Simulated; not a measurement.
# Magnetic orders of ZnCr₂S₄

Kalininite (ZnCr₂S₄), cubic, space group Fd3̄m (No. 227); a = 9.986 Å. Several collinear patterns were run to self-consistency, and a Heisenberg model was made from the exchange couplings of one of them. Level: PBE+U, with U = 3.5 eV on Cr d.

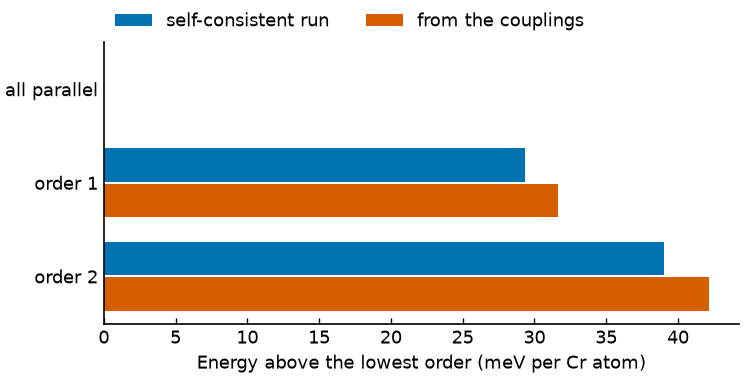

The table tells how many Cr neighbours at a given distance are antiparallel, on average over the atoms, for the strongest couplings that tell these orders apart (J in meV). Turning one neighbour from parallel to antiparallel adds 2J to the energy per atom.

| order | of 6 at 3.53 Å (J = 5.11) | of 12 at 7.89 Å (J = 0.08) | self-consistent (meV) | from couplings (meV) |
| --- | --- | --- | --- | --- |
| all parallel | 0 | 0 | 0.00 | 0.00 |
| order 1 | 3 | 6 | 29.3 | 31.6 |
| order 2 | 4 | 8 | 39.0 | 42.1 |

Of the three collinear orders, the one with all moments parallel is lowest. Order 2 costs the most, 39.0 meV. Other patterns weren't tried. The couplings were taken from small rotations of the moments in the lowest state alone, yet they place the other orders to within 3.11 meV. The real crystal takes a spiral order below about 14 K (PMC4971535), which collinear runs can't give.

Values given without a source come from calculations.

Measured cost of the runs behind these results (PBE+U, spin-polarised, ZnCr2S4, 14 atoms, k-mesh 4×4×4, cutoff 420 eV), all on 4 threads of Arm Neoverse V1, shared host:

| run | runs | wall time |
| --- | --- | --- |
| SCF | 3 | 15 to 43 s each |
| SCF, exchange couplings and bands, from a saved state | 1 | 19 min |

Each time is that of one step. Some steps read the files of earlier runs, which need not all be listed here.
